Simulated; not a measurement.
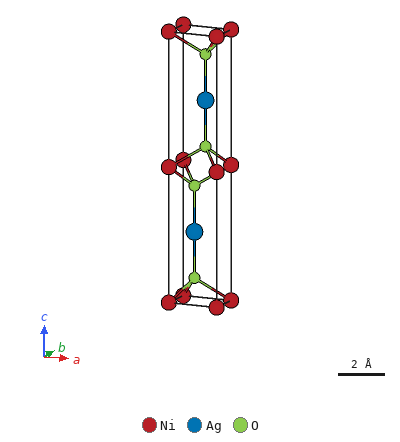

The input geometry (ball-and-stick view of the cell of the calculation, seen slightly off an axis). An atom can appear more than once, as a periodic image.

**Geometry relaxation, with input and output: NiAgO$_{2}$ (part 1 of 3)**

System: NiAgO$_{2}$ (P6₃/mmc, 8 atoms in the cell).
Method: DFT r2SCAN, scalar-relativistic, plane waves, PAW, spin-polarised.

The structure derives from a Materials Project entry. It belongs to a series of runs on one base structure; here: volume × 0.97, shape and atoms relaxed.

Input
```yaml
crystal:
  lattice:
    - [2.8944592854, 0.0, 0.0]
    - [-1.4472296427, 2.5066752714, 0.0]
    - [0.0, 0.0, 12.1006640765]
  atoms:
    - { symbol: Ni, position: [0.0, 0.0, 0.5], spin: 1.08 }
    - { symbol: Ni, position: [0.0, 0.0, 0.0], spin: 1.08 }
    - { symbol: Ag, position: [0.6666666667, 0.3333333333, 0.75] }
    - { symbol: Ag, position: [0.3333333333, 0.6666666667, 0.25] }
    - { symbol: O, position: [0.3333333333, 0.6666666667, 0.4202646543] }
    - { symbol: O, position: [0.6666666667, 0.3333333333, 0.9202646543] }
    - { symbol: O, position: [0.6666666667, 0.3333333333, 0.5797353457] }
    - { symbol: O, position: [0.3333333333, 0.6666666667, 0.0797353457] }
basis:
  ecutwfc: 500
kpoints:
  mp_grid: { grid: [12, 12, 4] }
hamiltonian:
  xc: r2scan
scf:
  occupations: { method: gaussian, width: 0.1 }
output:
  forces: true
  stress: true
  eigenvalues: true
  populations: true
  write_density: true
  write_potential: true
  elf: true
  volumetric_format: npy
magnetization:
  spin_polarized: true
relax:
  adjacent_minimum: "off"
  f_tol: 0.01
  max_steps: 30
  cell: { stress_tol: 0.1, fix: [volume] }
```

Run on 2 threads of Intel Xeon @ 2.50GHz (Skylake/Cascade Lake), 189 GiB of memory available, shared host.

Launched with:
```bash
dft run input.yaml --threads 2 --pin off --max-ram 5120MiB --backend cpu --events-out ev --progress --plain --runs-dir out
```

What the program printed
```
Engine: dft, x86_64-unknown-linux-gnu
Pseudopotentials: kind: paw
Pseudopotential: Ni, paw, valence charge 18, recommended cutoff 500 eV (meta_gga), Ni.paw
Pseudopotential: Ag, paw, valence charge 19, recommended cutoff 500 eV (meta_gga), Ag.paw
Pseudopotential: O, paw, valence charge 6, recommended cutoff 500 eV (meta_gga), O.paw
Functional definition: r2SCAN
  parameter k0 = 0.174
  parameter k1 = 0.065
  parameter a1 = 4.9479
  exchange = r2scan_x(k0 = k0, k1 = k1, a1 = a1)
  correlation = r2scan_c
Crystal: 8 atoms, lattice volume = 87.796 Å³
Basis set: ecut = 500 eV, 2181 PW (Γ), exchange–correlation on 96×96×360 points (64 copies of the dense FFT grid, shifted against one another)
Bands: 61, of which v1, the nominal top of the filled ones, is band 49 counted from 1 (48 counted from 0)
Symmetry: 24 space group operations
Space group: P63/mmc (ITA 194), of the structure as read, at distance tolerance 4.4e-5 Å
Magnetic group: BNS 194.263 (UNI 1493), of the structure as read, at distance tolerance 4.4e-5 Å
k-points: 57 of 576
Non-local potential: Ni, projectors of the file, l = 0: 3, l = 1: 2, l = 2: 3, l = 3: 1
Non-local potential: Ag, projectors of the file, l = 0: 3, l = 1: 2, l = 2: 2, l = 3: 1
Non-local potential: O, projectors of the file, l = 0: 2, l = 1: 2, l = 2: 1
PAW form: soft (Blöchl's): semilocal exchange-correlation on the pseudo side does not see the compensation charge
PAW frozen core: Ni, regenerated for the run's functional (the file was generated under x = pbe(κ = 0.804, μ = 0.2195149727645171), c = pbe(β = 0.06672455060314922))
PAW frozen core: Ag, regenerated for the run's functional (the file was generated under x = pbe(κ = 0.804, μ = 0.2195149727645171), c = pbe(β = 0.06672455060314922))
PAW frozen core: O, regenerated for the run's functional (the file was generated under x = pbe(κ = 0.804, μ = 0.2195149727645171), c = pbe(β = 0.06672455060314922))
PAW one-centre angular grid: Ni, 590 points (default); XC on 160 Gauss nodes
PAW one-centre angular grid: Ag, 590 points (default); XC on 160 Gauss nodes
PAW one-centre angular grid: O, 302 points (default); XC on 160 Gauss nodes
Initial density: superposition of atomic densities (chi_scale 0.1, normalization cell, long waves kept (reshape's long-wave potential 0.65 eV rms))
Starting moments: Σ|m| = 2.16 μB on 2 of 8 sites
Initial wavefunctions: pseudopotential atomic-orbital guess
Functional: x = r2scan, c = r2scan; τ floored in thin density (d = 2e-4 eV/Å³)
SCF iter   1: F=—  HF=-29166.476694 eV  |F-HF|=—  |Δ(HF+E_count)|=         —  Δρ=6.88e-2 (↑4.77e-2 ↓6.88e-2)  dr2=9.33e0  dr2_τ=3.54e-2  dr2_m=2.03e-1  M=1.866 μB ∫|m|=1.916 μB  β_m=1.00  ethr=3.10e-3  ⟨swp⟩=5.2  Hψ=22548  notcnv=0  defer=62
Mixer restart at iter 1: flushing history
preconditioner: auto → Kerker (q_TF=auto, 2.779 Å⁻¹)  [metal: Δε(μ)=0.008 eV  Ē_g=12.997 eV  σ=0.100 eV  W_gap=0.04  n_scr=40 (ndim 8)  ℏωp=32.2 eV  f_vac=0.000  D(μ)=4.17/eV (n_scr^D=40)]
spin=Collinear: Kerker preconditioning applied to the charge; magnetization (m = ρ↑ − ρ↓) channel mixes plain (no charge-response kernel on spin).
SCF iter   2: F=—  HF=-29167.571135 eV  |F-HF|=—  |Δ(HF+E_count)|=    1.09e0  Δρ=3.46e-2 (↑3.21e-2 ↓3.46e-2)  dr2=3.13e0  dr2_τ=3.01e-2  dr2_m=3.62e-2  M=1.998 μB ∫|m|=2.109 μB  β_m=1.00  ethr=3.10e-3  ⟨swp⟩=2.4  Hψ=12232  notcnv=0  defer=692  κ⁻¹=1.0e0(r=1)
SCF iter   3: F=—  HF=-29168.342628 eV  |F-HF|=—  |Δ(HF+E_count)|=   7.71e-1  Δρ=1.84e-2 (↑1.84e-2 ↓1.80e-2)  dr2=1.12e0  dr2_τ=9.10e-3  dr2_m=2.85e-3  M=2.000 μB ∫|m|=2.172 μB  β_m=1.00  ethr=3.10e-3  ⟨swp⟩=2.0  Hψ=7985  notcnv=0  defer=678  κ⁻¹=9.8e-2(r=2)
SCF iter   4: F=—  HF=-29168.797940 eV  |F-HF|=—  |Δ(HF+E_count)|=   4.55e-1  Δρ=9.11e-3 (↑9.11e-3 ↓8.86e-3)  dr2=3.98e-1  dr2_τ=2.35e-3  dr2_m=5.10e-4  M=2.000 μB ∫|m|=2.216 μB  β_m=1.00  ethr=1.14e-3  ⟨swp⟩=2.1  Hψ=8415  notcnv=0  defer=666  κ⁻¹=1.8e-2(r=3)
SCF iter   5: F=—  HF=-29168.763961 eV  |F-HF|=—  |Δ(HF+E_count)|=   3.40e-2  Δρ=6.19e-3 (↑6.19e-3 ↓5.69e-3)  dr2=9.68e-2  dr2_τ=1.32e-3  dr2_m=9.70e-4  M=2.000 μB ∫|m|=2.268 μB  β_m=1.00  ethr=4.06e-4  ⟨swp⟩=2.1  Hψ=12895  notcnv=0  defer=654  κ⁻¹=5.0e-3(r=4)
SCF iter   6: F=—  HF=-29168.740820 eV  |F-HF|=—  |Δ(HF+E_count)|=         —  Δρ=5.83e-3 (↑5.79e-3 ↓5.83e-3)  dr2=4.38e-2  dr2_τ=9.86e-4  dr2_m=8.82e-4  M=2.000 μB ∫|m|=2.328 μB  β_m=1.00  ethr=9.88e-5  ⟨swp⟩=2.8  Hψ=12628  notcnv=0  defer=644  κ⁻¹=5.0e-3(r=4)
SCF iter   7: F=—  HF=-29168.762357 eV  |F-HF|=—  |Δ(HF+E_count)|=   2.15e-2  Δρ=4.70e-3 (↑4.70e-3 ↓4.66e-3)  dr2=3.07e-2  dr2_τ=6.58e-4  dr2_m=6.01e-5  M=2.000 μB ∫|m|=2.334 μB  β_m=1.00  ethr=4.47e-5  ⟨swp⟩=1.5  Hψ=7148  notcnv=0  defer=644  κ⁻¹=3.6e-4(r=5)
SCF iter   8: F=—  HF=-29168.798485 eV  |F-HF|=—  |Δ(HF+E_count)|=   3.61e-2  Δρ=1.31e-3 (↑1.05e-3 ↓1.31e-3)  dr2=2.64e-3  dr2_τ=3.31e-5  dr2_m=2.96e-4  M=2.000 μB ∫|m|=2.336 μB  β_m=1.00  ethr=3.13e-5  ⟨swp⟩=2.3  Hψ=12886  notcnv=0  defer=644  κ⁻¹=3.8e-5(r=6)
SCF iter   9: F=—  HF=-29168.798155 eV  |F-HF|=—  |Δ(HF+E_count)|=   3.30e-4  Δρ=8.07e-4 (↑8.07e-4 ↓7.29e-4)  dr2=9.34e-4  dr2_τ=1.23e-5  dr2_m=4.69e-6  M=2.000 μB ∫|m|=2.328 μB  β_m=1.00  ethr=2.70e-6  ⟨swp⟩=2.1  Hψ=10998  notcnv=0  defer=630  κ⁻¹=9.4e-6(r=7)
SCF iter  10: F=—  HF=-29168.800153 eV  |F-HF|=—  |Δ(HF+E_count)|=   2.00e-3  Δρ=5.10e-4 (↑2.27e-4 ↓5.10e-4)  dr2=2.80e-4  dr2_τ=2.29e-6  dr2_m=2.76e-5  M=2.000 μB ∫|m|=2.321 μB  β_m=1.00  ethr=9.53e-7  ⟨swp⟩=2.0  Hψ=12557  notcnv=0  defer=630  κ⁻¹=2.5e-6(r=8)
SCF iter  11: F=—  HF=-29168.800175 eV  |F-HF|=—  |Δ(HF+E_count)|=   2.17e-5  Δρ=2.46e-4 (↑1.56e-4 ↓2.46e-4)  dr2=8.05e-5  dr2_τ=5.98e-7  dr2_m=3.55e-6  M=2.000 μB ∫|m|=2.319 μB  β_m=1.00  ethr=2.85e-7  ⟨swp⟩=1.5  Hψ=7514  notcnv=0  defer=630  κ⁻¹=8.9e-6(r=8)
SCF iter  12: F=—  HF=-29168.800180 eV  |F-HF|=—  |Δ(HF+E_count)|=   4.71e-6  Δρ=8.62e-5 (↑8.62e-5 ↓7.76e-5)  dr2=9.61e-6  dr2_τ=2.21e-7  dr2_m=6.37e-7  M=2.000 μB ∫|m|=2.317 μB  β_m=1.00  ethr=8.21e-8  ⟨swp⟩=2.1  Hψ=9265  notcnv=0  defer=630  κ⁻¹=8.2e-6(r=8)
SCF iter  13: F=—  HF=-29168.800185 eV  |F-HF|=—  |Δ(HF+E_count)|=   5.34e-6  Δρ=5.50e-5 (↑4.92e-5 ↓5.50e-5)  dr2=3.69e-6  dr2_τ=7.88e-8  dr2_m=6.51e-8  M=2.000 μB ∫|m|=2.317 μB  β_m=1.00  ethr=9.81e-9  ⟨swp⟩=2.0  Hψ=11654  notcnv=0  defer=630  κ⁻¹=6.5e-6(r=8)
SCF iter  14: F=—  HF=-29168.800192 eV  |F-HF|=—  |Δ(HF+E_count)|=   7.07e-6  Δρ=3.82e-5 (↑3.41e-5 ↓3.82e-5)  dr2=2.15e-6  dr2_τ=1.87e-8  dr2_m=4.73e-8  M=2.000 μB ∫|m|=2.317 μB  β_m=1.00  ethr=3.77e-9  ⟨swp⟩=2.0  Hψ=11847  notcnv=0  defer=630  κ⁻¹=3.1e-6(r=8)
SCF iter  15: F=—  HF=-29168.800193 eV  |F-HF|=—  |Δ(HF+E_count)|=   6.73e-7  Δρ=1.79e-5 (↑1.79e-5 ↓1.67e-5)  dr2=5.22e-7  dr2_τ=7.55e-9  dr2_m=4.78e-9  M=2.000 μB ∫|m|=2.317 μB  β_m=1.00  ethr=2.19e-9  ⟨swp⟩=2.0  Hψ=9373  notcnv=0  defer=630  κ⁻¹=2.3e-6(r=8)
SCF iter  16: F=—  HF=-29168.800193 eV  |F-HF|=—  |Δ(HF+E_count)|=   4.06e-7  Δρ=1.19e-5 (↑9.49e-6 ↓1.19e-5)  dr2=2.41e-7  dr2_τ=2.21e-9  dr2_m=2.20e-9  M=2.000 μB ∫|m|=2.317 μB  β_m=1.00  ethr=5.33e-10  ⟨swp⟩=2.0  Hψ=11600  notcnv=0  defer=630  κ⁻¹=1.4e-5(r=8)
SCF iter  17: F=-29168.800193 eV  HF=-29168.800193 eV  |F-HF|=6.98e-8  |Δ(HF+E_count)|=   4.20e-8  Δρ=4.65e-6 (↑4.26e-6 ↓4.65e-6)  dr2=2.25e-8  dr2_τ=3.95e-10  dr2_m=1.10e-10  M=2.000 μB ∫|m|=2.317 μB  ethr=1.02e-10  ⟨swp⟩=12.8  Hψ=52764  notcnv=0
SCF 1 converged in 17 iterations: F = -29168.800193 eV  dr2 = 2.25e-8
  greatest PAW one-centre occupation: 1.002 electrons in one spin orbital (limit 2), on the Ni atom at site 0 (counted from 0), in its partial waves of l = 1
relax step   1: F+E_penalty+E_count = -29168.80019335 eV  Δ(F+E_penalty+E_count) = +0.000e0 eV  max|allowed force component| = 1.190e-1 eV/Å  Δτ_max = 0.0000 Å  P = +5.778 GPa  Ω = 87.796 Å³  fix = [volume]  reactions: volume +5.778 GPa  (17 SCF iters, dr2 threshold 1.00e-7 eV, accepted)
Basis set: ecut = 500 eV, 2205 PW (Γ), exchange–correlation on 96×96×360 points (64 copies of the dense FFT grid, shifted against one another)
Initial density: handed on by an earlier stage of this run
Starting moments: Σ|m| = 2.16 μB on 2 of 8 sites; this step starts from the density that it was given
Initial wavefunctions: those handed on with the density
iter 1 solved again at ethr=5.54e-7 eV; its pass at ethr=3.10e-3 eV (dr2=5.42e-4 eV) is discarded
SCF iter   1: F=—  HF=-29168.802140 eV  |F-HF|=—  |Δ(HF+E_count)|=         —  Δρ=6.84e-4 (↑6.50e-4 ↓6.84e-4)  dr2=7.02e-4  dr2_τ=1.37e-3  dr2_m=2.76e-5  M=2.000 μB ∫|m|=2.320 μB  β_m=1.00  ethr=5.54e-7  ⟨swp⟩=2.1  Hψ=28117  notcnv=0
preconditioner: auto → none  [metal: Δε(μ)=0.008 eV  Ē_g=13.241 eV  σ=0.100 eV  W_gap=0.05  n_scr=8 (ndim 8)  ℏωp=32.2 eV  f_vac=0.019  D(μ)=2.98/eV (n_scr^D=8)]
SCF iter   2: F=—  HF=-29168.804024 eV  |F-HF|=—  |Δ(HF+E_count)|=   1.88e-3  Δρ=4.23e-4 (↑4.23e-4 ↓3.88e-4)  dr2=1.88e-4  dr2_τ=3.97e-6  dr2_m=2.66e-6  M=2.000 μB ∫|m|=2.319 μB  β_m=1.00  ethr=5.54e-7  ⟨swp⟩=2.0  Hψ=12431  notcnv=0  κ⁻¹=1.0e0(r=1)
SCF iter   3: F=—  HF=-29168.804063 eV  |F-HF|=—  |Δ(HF+E_count)|=   3.92e-5  Δρ=2.64e-4 (↑2.63e-4 ↓2.64e-4)  dr2=5.03e-5  dr2_τ=1.60e-6  dr2_m=1.39e-6  M=2.000 μB ∫|m|=2.320 μB  β_m=1.00  ethr=1.92e-7  ⟨swp⟩=2.2  Hψ=9287  notcnv=0  κ⁻¹=3.8e-2(r=2)
SCF iter   4: F=—  HF=-29168.804094 eV  |F-HF|=—  |Δ(HF+E_count)|=   3.07e-5  Δρ=1.74e-4 (↑1.69e-4 ↓1.74e-4)  dr2=2.14e-5  dr2_τ=6.97e-7  dr2_m=6.48e-8  M=2.000 μB ∫|m|=2.320 μB  β_m=1.00  ethr=5.14e-8  ⟨swp⟩=1.0  Hψ=6954  notcnv=0  κ⁻¹=4.2e-3(r=3)
SCF iter   5: F=—  HF=-29168.804132 eV  |F-HF|=—  |Δ(HF+E_count)|=   3.84e-5  Δρ=3.73e-5 (↑3.10e-5 ↓3.73e-5)  dr2=1.42e-6  dr2_τ=3.62e-8  dr2_m=2.68e-8  M=2.000 μB ∫|m|=2.321 μB  β_m=1.00  ethr=2.18e-8  ⟨swp⟩=2.2  Hψ=12309  notcnv=0  κ⁻¹=4.6e-4(r=4)
SCF iter   6: F=—  HF=-29168.804137 eV  |F-HF|=—  |Δ(HF+E_count)|=   4.50e-6  Δρ=2.01e-5 (↑1.53e-5 ↓2.01e-5)  dr2=8.73e-7  dr2_τ=5.78e-9  dr2_m=1.01e-8  M=2.000 μB ∫|m|=2.321 μB  β_m=1.00  ethr=1.45e-9  ⟨swp⟩=2.4  Hψ=12243  notcnv=0  κ⁻¹=5.3e-5(r=5)
SCF iter   7: F=—  HF=-29168.804140 eV  |F-HF|=—  |Δ(HF+E_count)|=   2.98e-6  Δρ=1.05e-5 (↑6.67e-6 ↓1.05e-5)  dr2=1.18e-7  dr2_τ=1.15e-9  dr2_m=9.18e-9  M=2.000 μB ∫|m|=2.321 μB  β_m=1.00  ethr=8.90e-10  ⟨swp⟩=2.0  Hψ=11274  notcnv=0  κ⁻¹=1.6e-5(r=6)
SCF iter   8: F=—  HF=-29168.804141 eV  |F-HF|=—  |Δ(HF+E_count)|=   9.51e-7  Δρ=6.78e-6 (↑4.69e-6 ↓6.78e-6)  dr2=6.67e-8  dr2_τ=4.95e-10  dr2_m=2.31e-9  M=2.000 μB ∫|m|=2.321 μB  β_m=1.00  ethr=1.21e-10  ⟨swp⟩=2.1  Hψ=12033  notcnv=0  κ⁻¹=4.4e-6(r=7)
SCF iter   9: F=—  HF=-29168.804141 eV  |F-HF|=—  |Δ(HF+E_count)|=   5.56e-7  Δρ=3.36e-6 (↑2.49e-6 ↓3.36e-6)  dr2=1.80e-8  dr2_τ=1.30e-10  dr2_m=6.04e-10  M=2.000 μB ∫|m|=2.322 μB  β_m=1.00  ethr=6.80e-11  ⟨swp⟩=2.0  Hψ=12582  notcnv=0  κ⁻¹=4.4e-7(r=8)
SCF iter  10: F=-29168.804141 eV  HF=-29168.804141 eV  |F-HF|=1.32e-7  |Δ(HF+E_count)|=   2.04e-7  Δρ=7.49e-6 (↑6.81e-6 ↓7.49e-6)  dr2=1.65e-7  dr2_τ=4.98e-10  dr2_m=7.56e-10  M=2.000 μB ∫|m|=2.322 μB  ethr=1.83e-11  ⟨swp⟩=5.4  Hψ=42435  notcnv=0
SCF 2 converged in 10 iterations: F = -29168.804141 eV  dr2 = 1.65e-7
  greatest PAW one-centre occupation: 1.002 electrons in one spin orbital (limit 2), on the Ni atom at site 1 (counted from 0), in its partial waves of l = 1
relax step   2: F+E_penalty+E_count = -29168.80414119 eV  Δ(F+E_penalty+E_count) = -3.948e-3 eV  max|allowed force component| = 4.930e-2 eV/Å  Δτ_max = 0.0049 Å  P = +5.408 GPa  Ω = 87.796 Å³  fix = [volume]  reactions: volume +5.408 GPa  (10 SCF iters, dr2 threshold 8.00e-7 eV, accepted)
iter 1 solved again at ethr=2.35e-7 eV; its pass at ethr=3.10e-3 eV (dr2=2.30e-4 eV) is discarded
```

Timing: the r2SCAN fixed-volume relaxation behind this (8 atoms in its input) needed 6.5 min on 2 threads of Intel Xeon at 2.5 GHz (Skylake/Cascade Lake). The machine was shared with other jobs. The program was a development build.
